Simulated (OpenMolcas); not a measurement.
# Run report: Cr⁴⁺, multiconfigurational calculation

System: Cr⁴⁺, among 6 point charges of −2 e at 1.77 Å, octahedron (Oh), whose field is part of the energies.
Method: state-averaged CASSCF, active space 2 electrons in the shell 3d, basis ANO-RCC-VDZP, DKH2 scalar Hamiltonian, spin-orbit coupling by RASSI with atomic mean-field integrals (OpenMolcas).

Input:
```
&GATEWAY
Coord
1

Cr 0.0 0.0 0.0
Basis=ANO-RCC-VDZP
Group=XYZ
NoMove
AngMom=0.0 0.0 0.0
AMFI
XField
3 Angstrom 0
1.770000 0.000000 0.000000 -2.000000
0.000000 1.770000 0.000000 -2.000000
0.000000 0.000000 1.770000 -2.000000
&SEWARD
&RASSCF
FileOrb=start.orb
Symmetry=1
Spin=3
nActEl=2 0 0
Inactive=3 6
Ras2=5 0
CIRoot=10 10 1
SDav=10
CIMx=300
Iter=120 100
PrWF=0.3
OrbListing=Nothing
MaxOrb=0
>>> COPY $Project.JobIph JOB001
&RASSCF
FileOrb=start.orb
Symmetry=1
Spin=1
nActEl=2 0 0
Inactive=3 6
Ras2=5 0
CIRoot=15 15 1
SDav=15
CIMx=300
Iter=120 100
PrWF=0.3
OrbListing=Nothing
MaxOrb=0
>>> COPY $Project.JobIph JOB002
&RASSI
NrOfJobIphs=2 10 15
1 2 3 4 5 6 7 8 9 10
1 2 3 4 5 6 7 8 9 10 11 12 13 14 15
IphNames
JOB001
JOB002
EJob
SpinOrbit
DIPRint=1.0
SOCoupling=1000.0
Subsets=2
Property=9
'ANGMOM' 1 'ANGMOM' 2 'ANGMOM' 3 'MLTPL  1' 1 'MLTPL  1' 2 'MLTPL  1' 3
'AMFI' 1 'AMFI' 2 'AMFI' 3
SOProperty=3
'ANGMOM' 1 'ANGMOM' 2 'ANGMOM' 3
```

The file start.orb holds starting orbitals from an earlier step. A driver script formed the levels outside the program, from RASSI's spin-orbit matrix and the active-space energies, averaged over the components of each term or state.

Command:
```bash
OMP_NUM_THREADS=1 MOLCAS_MEM=1689 MOLCAS_PROJECT=a pymolcas a.inp > a.log  # once for each step of the input, in one work folder
```

Output (extracts):
```
--- SEWARD ---
Basis set label: CR.ANO-RCC...5S4P2D1F.

      Electronic valence basis set:
      ------------------
      Associated Effective Charge  24.000000 au
      Associated Actual Charge     24.000000 au
      Nuclear Model: Point charge

      Shell  nPrim  nBasis  Cartesian Spherical Contaminant
         s      21       5        X
         p      15       4        X
         d      10       2                 X
         f       6       1                 X
                  Relativistic Douglas-Kroll-Hess integrals:
                    - DKH order of Hamiltonian: 2
                    - DKH order of Properties : 0
                  Atomic mean-field integrals
--- RASSCF ---
Wave function specifications:
      -----------------------------

      Number of closed shell electrons          18
      Number of electrons in active shells       2
      Max number of holes in RAS1 space          0
      Max nr of electrons in RAS3 space          0
      Number of inactive orbitals                9
      Number of active orbitals                  5
      Number of secondary orbitals              20
      Spin quantum number                      1.0
      State symmetry                             1
Orbital specifications:
      -----------------------

      Symmetry species                           1   2
                                                ag  au
      Frozen orbitals                            0   0
      Inactive orbitals                          3   6
      Active orbitals                            5   0
      RAS1 orbitals                              0   0
      RAS2 orbitals                              5   0
      RAS3 orbitals                              0   0
      Secondary orbitals                         7  13
      Deleted orbitals                           0   0
      Number of basis functions                 15  19
      Number of CSFs                            10
      Number of root(s) required                10
      Iter CI   SX   CI       RASSCF       Energy    max ROT     max BLB   max BLB  Level Ln srch  Step   QN
          iter iter root      energy       change     param      element    value   shift minimum  type update
 Nr of preliminary CI iterations:   1
      Total energies have been shifted. Add                -1000.00 au
        1   1    6    0   -59.89639616    0.00E+00  -3.02E-01*   5  11 2 -5.97E-01*  0.02   0.00    SX    NO
        2   1    6    0   -60.31340608   -4.17E-01*  3.15E-02    6  12 2  1.75E-01*  0.29   0.00    SX    NO
        3   1    5    0   -60.32541252   -1.20E-02* -1.62E-02    2  11 2  1.66E-02*  0.23   0.00    SX    NO
        4   1    5    0   -60.32600630   -5.94E-04*  3.29E-03    6  12 2  8.80E-03*  0.24   0.00    SX    NO
        5   1    5    0   -60.32604887   -4.26E-05* -8.45E-04    6  12 2 -1.84E-03*  0.24   0.79    QN   YES
        6   1    4    0   -60.32605224   -3.37E-06* -2.37E-05    3  10 1  5.30E-05   0.24   1.01    QN   YES
        7   1    3    0   -60.32605225   -2.95E-09  -2.59E-06    3  10 1  9.74E-06   0.24   1.14    QN   YES
      Convergence after  7 iterations
        8   1    3    0   -60.32605225   -5.12E-11  -2.59E-06    3  10 1  2.51E-07   0.24   1.14    QN   YES
      Natural orbitals and occupation numbers for root  1
      sym 1:   0.123031   0.876969   0.876969   0.000000   0.123031
      Natural orbitals and occupation numbers for root  2
      sym 1:   0.881229   0.118771   0.118771   0.881229   0.000000
      Natural orbitals and occupation numbers for root  3
      sym 1:   0.880858   0.880858   0.119142   0.119142  -0.000000
::    RASSCF root number  1 Total energy:  -1060.36900015
::    RASSCF root number  2 Total energy:  -1060.36900015
::    RASSCF root number  3 Total energy:  -1060.36900015
::    RASSCF root number  4 Total energy:  -1060.34683954
::    RASSCF root number  5 Total energy:  -1060.34683954
::    RASSCF root number  6 Total energy:  -1060.34683954
::    RASSCF root number  7 Total energy:  -1060.32015023
::    RASSCF root number  8 Total energy:  -1060.26428439
::    RASSCF root number  9 Total energy:  -1060.26428439
::    RASSCF root number 10 Total energy:  -1060.26428439
--- RASSCF ---
Wave function specifications:
      -----------------------------

      Number of closed shell electrons          18
      Number of electrons in active shells       2
      Max number of holes in RAS1 space          0
      Max nr of electrons in RAS3 space          0
      Number of inactive orbitals                9
      Number of active orbitals                  5
      Number of secondary orbitals              20
      Spin quantum number                      0.0
      State symmetry                             1
Orbital specifications:
      -----------------------

      Symmetry species                           1   2
                                                ag  au
      Frozen orbitals                            0   0
      Inactive orbitals                          3   6
      Active orbitals                            5   0
      RAS1 orbitals                              0   0
      RAS2 orbitals                              5   0
      RAS3 orbitals                              0   0
      Secondary orbitals                         7  13
      Deleted orbitals                           0   0
      Number of basis functions                 15  19
      Number of CSFs                            15
      Number of root(s) required                15
      Iter CI   SX   CI       RASSCF       Energy    max ROT     max BLB   max BLB  Level Ln srch  Step   QN
          iter iter root      energy       change     param      element    value   shift minimum  type update
 Nr of preliminary CI iterations:   1
      Total energies have been shifted. Add                -1000.00 au
        1   1    3    0   -60.24141305    0.00E+00  -1.62E-02    5  12 1 -8.19E-03*  0.24   0.00    SX    NO
        2   1    5    0   -60.24204403   -6.31E-04*  1.50E-03    6  10 2 -7.98E-03*  0.22   0.00    SX    NO
        3   1    5    0   -60.24207204   -2.80E-05*  8.56E-04    6  10 2  1.10E-03*  0.23   0.00    SX    NO
        4   1    4    0   -60.24207381   -1.78E-06*  1.72E-04    6  10 2 -4.66E-04*  0.23   0.00    SX    NO
        5   1    4    0   -60.24207394   -1.28E-07*  4.55E-05    6  10 2  1.08E-04*  0.23   0.79    QN   YES
        6   1    3    0   -60.24207395   -1.06E-08*  1.43E-06    3  10 1 -3.50E-06   0.23   1.01    QN   YES
        7   1    2    0   -60.24207395   -1.48E-11  -1.81E-07    3  10 1 -6.36E-07   0.23   1.11    QN   YES
      Convergence after  7 iterations
        8   1    2    0   -60.24207395    3.18E-12  -1.81E-07    6  10 2  5.07E-08   0.23   1.11    QN   YES
      Natural orbitals and occupation numbers for root  1
      sym 1:   0.743385   0.000325   0.828318   0.244415   0.183557
      Natural orbitals and occupation numbers for root  2
      sym 1:   0.000009   0.208462   0.793612   0.778988   0.218928
      Natural orbitals and occupation numbers for root  3
      sym 1:   0.748474   0.754744   0.250721   0.000001   0.246060
::    RASSCF root number  1 Total energy:  -1060.29085984
::    RASSCF root number  2 Total energy:  -1060.29085984
::    RASSCF root number  3 Total energy:  -1060.29085984
::    RASSCF root number  4 Total energy:  -1060.28628073
::    RASSCF root number  5 Total energy:  -1060.28628073
::    RASSCF root number  6 Total energy:  -1060.24570293
::    RASSCF root number  7 Total energy:  -1060.24570293
::    RASSCF root number  8 Total energy:  -1060.24570293
::    RASSCF root number  9 Total energy:  -1060.23415458
::    RASSCF root number 10 Total energy:  -1060.23415458
::    RASSCF root number 11 Total energy:  -1060.23415458
::    RASSCF root number 12 Total energy:  -1060.23373917
::    RASSCF root number 13 Total energy:  -1060.22151201
::    RASSCF root number 14 Total energy:  -1060.22151201
::    RASSCF root number 15 Total energy:  -1060.06963259
--- RASSI ---
SPIN-FREE ENERGIES:
  (Shifted by EMIN (a.u.) =      -1060.3690001463)

 SF State       Relative EMIN(au)   Rel lowest level(eV)    D:o, cm**(-1)      L_eff

     1             0.0000000000        0.0000000000              0.0000         3.0
     2             0.0000000000        0.0000000000              0.0000         3.0
     3             0.0000000000        0.0000000000              0.0000         3.0
     4             0.0221606046        0.6030207709           4863.6905         3.0
     5             0.0221606046        0.6030207709           4863.6905         3.0
     6             0.0221606046        0.6030207709           4863.6905         3.0
     7             0.0488499158        1.3292739281          10721.3173         3.0
    11             0.0781403107        2.1263061749          17149.8159         2.3
    12             0.0781403107        2.1263061749          17149.8159         2.3
    13             0.0781403107        2.1263061749          17149.8159         2.3
    14             0.0827194139        2.2509099217          18154.8129         2.6
    15             0.0827194139        2.2509099217          18154.8129         2.6
    10             0.1047157570        2.8494609107          22982.4522         1.0
     8             0.1047157570        2.8494609107          22982.4522         1.0
     9             0.1047157570        2.8494609107          22982.4522         1.0
    16             0.1232972213        3.3550883110          27060.6122         3.8
    17             0.1232972213        3.3550883110          27060.6122         3.8
    18             0.1232972213        3.3550883110          27060.6122         3.8
    19             0.1348455670        3.6693348066          29595.1811         4.0
    20             0.1348455670        3.6693348066          29595.1811         4.0
    21             0.1348455670        3.6693348066          29595.1811         4.0
    22             0.1352609755        3.6806386484          29686.3527         3.9
    23             0.1474881376        4.0133566778          32369.9046         3.6
    24             0.1474881376        4.0133566778          32369.9046         3.6
    25             0.2993675559        8.1462061944          65703.5840         0.5
     Dipole printing threshold changed to   1.00000000E+00
Eigenvalues of complex Hamiltonian:
   -----------------------------------
  (Shifted by EMIN (a.u.) =      -1060.3690001463)

 SO State       Relative EMIN(au)   Rel lowest level(eV)    D:o, cm**(-1)     J-value

     1            -0.0014429333        0.0000000000              0.0000         2.0
     2            -0.0014429333        0.0000000000              0.0000         2.2
     3            -0.0012487586        0.0052837619             42.6164         2.2
     4            -0.0012487586        0.0052837619             42.6164         2.1
     5            -0.0012487586        0.0052837619             42.6164         2.2
     6             0.0010098501        0.0667436377            538.3237         2.3
     7             0.0010098501        0.0667436378            538.3237         3.1
     8             0.0010098501        0.0667436378            538.3237         3.1
     9             0.0022249013        0.0998068643            804.9966         3.2
    10             0.0214080648        0.6218073358           5015.2144         2.4
    11             0.0216415408        0.6281605420           5066.4565         2.4
    12             0.0216415408        0.6281605420           5066.4565         2.4
    13             0.0216415408        0.6281605420           5066.4565         2.5
    14             0.0226300923        0.6550603974           5283.4184         2.9
    15             0.0226300923        0.6550603974           5283.4184         2.9
    16             0.0226300923        0.6550603974           5283.4184         2.5
    17             0.0227843284        0.6592573763           5317.2693         3.1
    18             0.0227843284        0.6592573763           5317.2693         2.6
    19             0.0489879913        1.3722953677          11068.3086         2.6
    20             0.0489879913        1.3722953677          11068.3086         2.8
    21             0.0489879913        1.3722953677          11068.3086         2.6
    22             0.0780972091        2.1643975373          17457.0434         1.9
    23             0.0780972091        2.1643975373          17457.0434         1.9
    24             0.0780972091        2.1643975373          17457.0434         1.5
    25             0.0825679957        2.2860538392          18438.2677         2.2
    26             0.0825679957        2.2860538392          18438.2677         1.9
    27             0.1031482985        2.8460724077          22955.1221         0.1
    28             0.1039701375        2.8684357862          23135.4949         0.7
    29             0.1039701375        2.8684357862          23135.4949         0.7
    30             0.1039701375        2.8684357862          23135.4949         1.0
    31             0.1055810992        2.9122722871          23489.0601         1.8
    32             0.1055810992        2.9122722871          23489.0601         1.8
    33             0.1055810992        2.9122722871          23489.0601         1.0
    34             0.1056308379        2.9136257441          23499.9765         2.0
    35             0.1056308379        2.9136257441          23499.9765         1.0
    36             0.1233521878        3.3958482434          27389.3632         3.3
    37             0.1233521878        3.3958482434          27389.3632         2.9
    38             0.1233521878        3.3958482434          27389.3632         2.9
    39             0.1348643885        3.7091111809          29915.9992         1.6
    40             0.1348643885        3.7091111809          29915.9992         3.8
    41             0.1348643885        3.7091111809          29915.9992         3.8
Weights of the five most important spin-orbit-free states for each spin-orbit state.

 SO State  Total energy (au)           Spin-free states, spin, and weights
 -------------------------------------------------------------------------------------------------------
    1        -0.001443       3 1.0  0.6463    2 1.0  0.1935    1 1.0  0.1481    6 1.0  0.0059    4 1.0  0.0035
    2        -0.001443       1 1.0  0.5105    2 1.0  0.4652    3 1.0  0.0123    5 1.0  0.0056    4 1.0  0.0041
    3        -0.001249       1 1.0  0.4937    2 1.0  0.3628    3 1.0  0.1388    6 1.0  0.0021    4 1.0  0.0012
    4        -0.001249       2 1.0  0.4976    3 1.0  0.4928    1 1.0  0.0049    4 1.0  0.0022    5 1.0  0.0021
    5        -0.001249       1 1.0  0.4967    3 1.0  0.3637    2 1.0  0.1350    6 1.0  0.0021    5 1.0  0.0012
    6         0.001010       3 1.0  0.4900    2 1.0  0.4852    1 1.0  0.0201    5 1.0  0.0023    4 1.0  0.0023
    7         0.001010       3 1.0  0.4967    1 1.0  0.4858    2 1.0  0.0128    6 1.0  0.0023    5 1.0  0.0017
    8         0.001010       2 1.0  0.4973    1 1.0  0.4893    3 1.0  0.0086    6 1.0  0.0023    4 1.0  0.0017
    9         0.002225       2 1.0  0.3333    3 1.0  0.3333    1 1.0  0.3333   22 0.0  0.0001   10 1.0  0.0000
   10         0.021408       4 1.0  0.3333    5 1.0  0.3333    6 1.0  0.3333    3 1.0  0.0000    1 1.0  0.0000
   11         0.021642       6 1.0  0.4940    5 1.0  0.4907    7 1.0  0.0065    4 1.0  0.0034    1 1.0  0.0022
   12         0.021642       6 1.0  0.4933    4 1.0  0.4907    7 1.0  0.0065    5 1.0  0.0041    1 1.0  0.0022
```

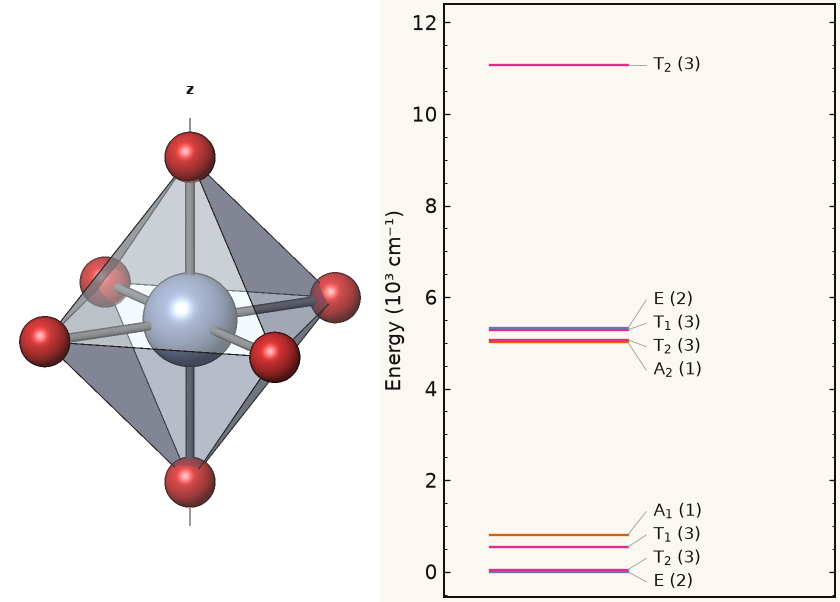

**Figure 1.** Cr⁴⁺ (3d²) among 6 point charges of −2 e at 1.77 Å, arranged as: octahedron (Oh), with its levels. Labels give the representation in O, Td, D4 or D3 as the site allows (double group for half-integer spin) where it could be assigned and, in brackets, the degeneracy; spin-free states, where drawn, share the zero of the spin-orbit levels. The ground level is E, doubly degenerate, 100 % from states of spin multiplicity 3. Its principal g values are all close to zero. The next level lies at 43 cm⁻¹ (T₂).

Results in brief:

- outcome: converged
- energy of the lowest spin-free term: −1060.36900 hartree
- energy of the lowest spin-orbit level: −1060.37044 hartree
- largest spread among components of a term: 0.0 cm⁻¹
- hardware: 1 thread of Intel Xeon (Sapphire Rapids), 192 GiB of memory available, shared host
- wall time: 5.3 s

Notes:

Without dynamic correlation the splittings between terms come out too large, often by 20 to 50 %. Caveats: point charges lack covalency, field too small at true ligand charges.
